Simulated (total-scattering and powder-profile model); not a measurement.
# Thermal motion in the pair distribution function of Li₃VO₄

Li₃VO₄, orthorhombic, space group Pnma (No. 62), with a = 10.802 Å, b = 6.288 Å and c = 5.048 Å (computed by DFT). G(r) was computed for X-rays from the same positions with three strengths of thermal motion, and cut at Q = 24 Å⁻¹, which leaves small ripples.

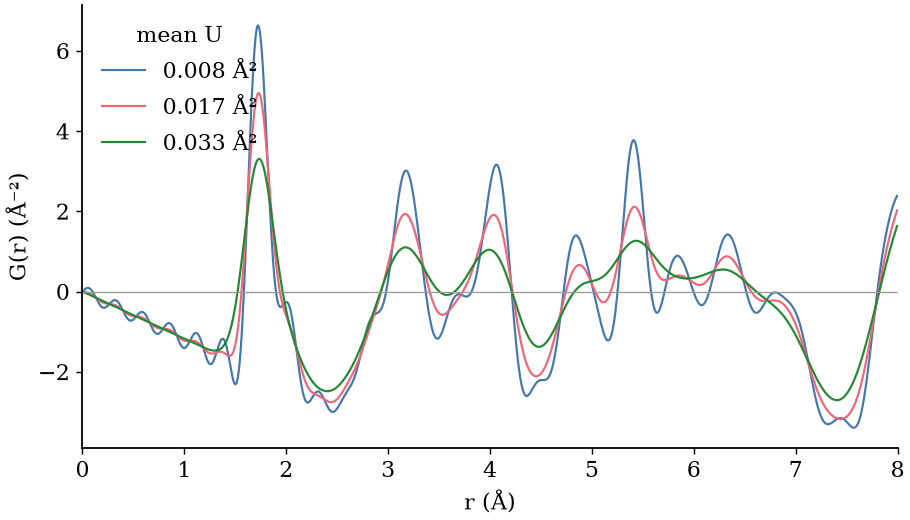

The highest peak shown, at 1.72 Å, sinks from 6.6 to 3.3 Å⁻² as the mean square displacement of the atoms (along one direction) goes from 0.008 to 0.033 Å². A pair's distance spreads by the displacements of both atoms, so its peak has the variance Uᵢ + Uⱼ; the number of pairs, and with it the area, stays. The model lets near neighbours move partly together, which keeps the first peaks sharper than the far ones. The structure is taken as given: this run doesn't tell whether it is the form that the compound takes at room conditions.
